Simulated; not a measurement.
# Geometry relaxation of HF

- system: HF
- method: RKS PBE0-D4/def2-TZVP

Figures and captions count atoms from 1; the log counts them from 0 in places.

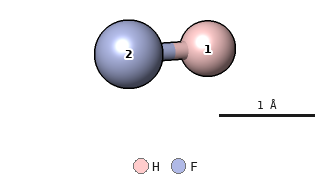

Fig. 1: The structure as given in the input (ball-and-stick view, seen at a tilt; atoms are numbered from 1 in the order of the input). Bond lengths as drawn: F–H 0.94 Å.

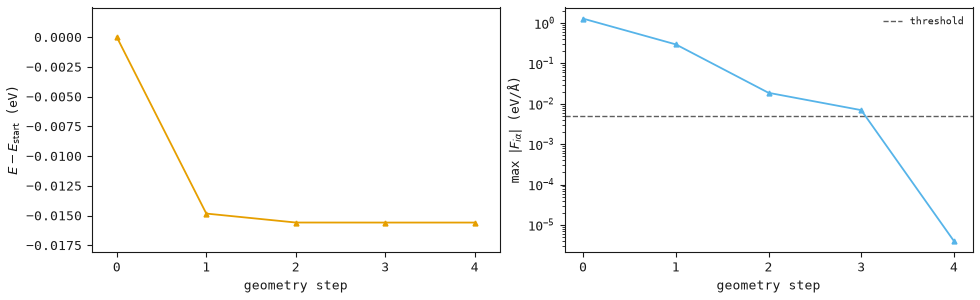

Fig. 2: Progress of the relaxation, step by step (the first geometry is step 0 here and step 1 in the log). Over 4 geometry steps the energy falls by 0.016 eV. Largest force component: 1.3 eV/Å at the start, under 0.0001 eV/Å at the end. The largest moves after the best rigid fit, 0.012 Å, are those of H1 and F2. By element the largest moves are H 0.012 Å, F 0.012 Å. Distances before and after: H1–F2 0.943 → 0.920 Å. (Atoms are counted from 1 in the order of the input.)

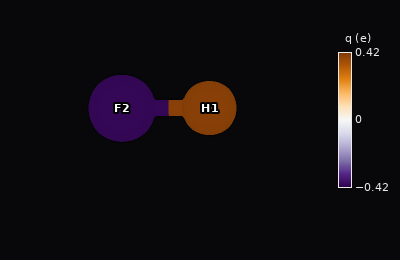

Fig. 3: Mulliken charges, as the colour of each atom (ball-and-stick view, seen on its broad side; atoms are numbered from 1 in the order of the input; Mulliken charges depend strongly on the basis). By element: H +0.40 and F −0.40 e.

The input that produced these results follows, with the program's output.

### The input
```yaml
crystal:
  periodic: [false, false, false]
  atoms:
    - {symbol: H, position_ang: [0.681277, 0.340579, 1.657998]}
    - {symbol: F, position_ang: [1.617586, 0.287343, 1.555958]}
basis:
  gaussian: {orbitals: def2-TZVP}
hamiltonian: {xc: pbe0, dispersion: d4}
relax: {f_tol: 0.005, max_steps: 200}
```

Run as:
```bash
dft run in.yaml --threads 8 --pin off --events-out ev --progress --plain --max-ram 19148MiB
```

### What the program printed
```
Functional definition: PBE0
  name "PBE0"
  cite "Adamo & Barone, J. Chem. Phys. 110, 6158 (1999) doi:10.1063/1.478522"
  cite "Perdew, Burke & Ernzerhof, Phys. Rev. Lett. 77, 3865 (1996) doi:10.1103/PhysRevLett.77.3865"
  parent pbe
  parameter a = 0.25
  parameter kappa = 0.804
  parameter beta = 0.06672455060314922
  exchange = (1 - a)*pbe_x(kappa = kappa, mu = beta*pi^2/3) + a*exact_x
  correlation = pbe_c(beta = beta)
200 factors; their error is unknown
mean field evaluation 1: about -2730.4028 eV, gradient 3.1e1 eV
mean field evaluation 2: about -2729.0540 eV, gradient 4.6e1 eV
mean field evaluation 4: about -2731.7734 eV, gradient 1.4e-1 eV
mean field evaluation 8: about -2731.7861 eV, gradient 1.1e-2 eV
mean field -2731.78610367 eV, -100.3912876386 hartree, gradient 6.8e-6 eV, S^2 0.000000; 0 other end points of the search recorded, 0 dependent functions left out
the calculation of the forces begins
reference -2731.78611244 eV, -100.3912879609 hartree; 5, 5 occupied and 32, 32 virtual orbitals, 200 factors
relax step   1: F+E_penalty+E_count = -2731.78762459 eV  Δ(F+E_penalty+E_count) = +0.000e0 eV  max|allowed force component| = 1.291e0 eV/Å  Δτ_max = 0.0000 Å  (21 SCF iters, accepted)
these checks for a lower state are left out or cut short: starts, cluster_reference, orbital_swaps, neighbouring_geometries, increment
200 factors; their error is unknown
mean field evaluation 16: about -2731.7883 eV, gradient 3.6e-3 eV
mean field -2731.80094169 eV, -100.3918329259 hartree, gradient 2.4e-5 eV, S^2 0.000000; 0 other end points of the search recorded, 0 dependent functions left out
the calculation of the forces begins
reference -2731.80095020 eV, -100.3918332387 hartree; 5, 5 occupied and 32, 32 virtual orbitals, 200 factors
relax step   2: F+E_penalty+E_count = -2731.80245663 eV  Δ(F+E_penalty+E_count) = -1.483e-2 eV  max|allowed force component| = 2.972e-1 eV/Å  Δτ_max = 0.0091 Å  (25 SCF iters, accepted)
these checks for a lower state are left out or cut short: starts, cluster_reference, orbital_swaps, neighbouring_geometries, increment
200 factors; their error is unknown
mean field -2731.80169712 eV, -100.3918606875 hartree, gradient 2.5e-5 eV, S^2 0.000000; 0 other end points of the search recorded, 0 dependent functions left out
the calculation of the forces begins
reference -2731.80170555 eV, -100.3918609974 hartree; 5, 5 occupied and 32, 32 virtual orbitals, 200 factors
relax step   3: F+E_penalty+E_count = -2731.80321031 eV  Δ(F+E_penalty+E_count) = -7.537e-4 eV  max|allowed force component| = 1.879e-2 eV/Å  Δτ_max = 0.0027 Å  (25 SCF iters, accepted)
these checks for a lower state are left out or cut short: starts, cluster_reference, orbital_swaps, neighbouring_geometries, increment
200 factors; their error is unknown
mean field evaluation 32: about -2731.7890 eV, gradient 2.0e-5 eV
mean field -2731.80169952 eV, -100.3918607757 hartree, gradient 2.5e-5 eV, S^2 0.000000; 0 other end points of the search recorded, 0 dependent functions left out
the calculation of the forces begins
reference -2731.80170796 eV, -100.3918610858 hartree; 5, 5 occupied and 32, 32 virtual orbitals, 200 factors
relax step   4: F+E_penalty+E_count = -2731.80321285 eV  Δ(F+E_penalty+E_count) = -2.539e-6 eV  max|allowed force component| = 6.998e-3 eV/Å  Δτ_max = 0.0002 Å  (25 SCF iters, accepted)
these checks for a lower state are left out or cut short: starts, cluster_reference, orbital_swaps, neighbouring_geometries, increment
200 factors; their error is unknown
mean field -2731.80169997 eV, -100.3918607921 hartree, gradient 2.5e-5 eV, S^2 0.000000; 0 other end points of the search recorded, 0 dependent functions left out
the calculation of the forces begins
reference -2731.80170840 eV, -100.3918611022 hartree; 5, 5 occupied and 32, 32 virtual orbitals, 200 factors
relax step   5: F+E_penalty+E_count = -2731.80321326 eV  Δ(F+E_penalty+E_count) = -4.096e-7 eV  max|allowed force component| = 4.096e-6 eV/Å  Δτ_max = 0.0001 Å  (25 SCF iters, accepted)
200 factors; their error is unknown
mean field evaluation 64: about -2731.8017 eV, gradient 1.7e-4 eV
mean field -2731.80169997 eV, -100.3918607921 hartree, gradient 2.5e-5 eV, S^2 0.000000; 1 other end points of the search recorded, 0 dependent functions left out
the calculation of the forces begins
reference -2731.80170840 eV, -100.3918611022 hartree; 5, 5 occupied and 32, 32 virtual orbitals, 200 factors
Total energy: -2731.80322170 eV, -100.3919167147 hartree
Atom 0 at     0.692841     0.339921     1.656738 Å, force     0.000004    -0.000000    -0.000000 eV/Å
Atom 1 at     1.606022     0.288001     1.557218 Å, force    -0.000004     0.000000     0.000000 eV/Å
Dipole moment:    -0.397830     0.022620     0.043356 e Å
```

### Trajectory as extended XYZ (Å, eV, eV/Å), 5 frames, from step=1 to step=5
```
2
Properties=species:S:1:pos:R:3:forces:R:3 step=1 energy=-2731.78762
H     0.6813    0.3406    1.6580    1.2913  -0.0734  -0.1407
F     1.6176    0.2873    1.5560   -1.2913   0.0734   0.1407
2
Properties=species:S:1:pos:R:3:forces:R:3 step=2 energy=-2731.80246
H     0.6903    0.3401    1.6570    0.2972  -0.0169  -0.0324
F     1.6085    0.2879    1.5569   -0.2972   0.0169   0.0324
2
Properties=species:S:1:pos:R:3:forces:R:3 step=3 energy=-2731.80321
H     0.6930    0.3399    1.6567   -0.0188   0.0011   0.0020
F     1.6059    0.2880    1.5572    0.0188  -0.0011  -0.0020
2
Properties=species:S:1:pos:R:3:forces:R:3 step=4 energy=-2731.80321
H     0.6928    0.3399    1.6567    0.0070  -0.0004  -0.0008
F     1.6061    0.2880    1.5572   -0.0070   0.0004   0.0008
2
Properties=species:S:1:pos:R:3:forces:R:3 step=5 energy=-2731.80321
H     0.6928    0.3399    1.6567    0.0000   0.0000   0.0000
F     1.6060    0.2880    1.5572    0.0000   0.0000   0.0000
```

### Results in brief

```tsv
quantity	value
outcome	converged
total energy	−2731.8032 eV
mean-field energy	−2731.8017 eV
dispersion energy	−0.0015 eV
SCF solution under orbital rotations	stable
largest force (length of the vector) at the end	under 0.001 eV/Å
dipole moment	1.93 D
hardware	8 threads of Intel Xeon, 31 GiB of memory available, shared host
peak memory	0.45 GiB
```

Run time: the PBE0-D4/def2-TZVP relaxation behind this (2 atoms in its input) took 0.4 s of wall time on 8 threads of Intel Xeon Platinum 8488C. The machine was shared, so the time is rough. The program was a development build.
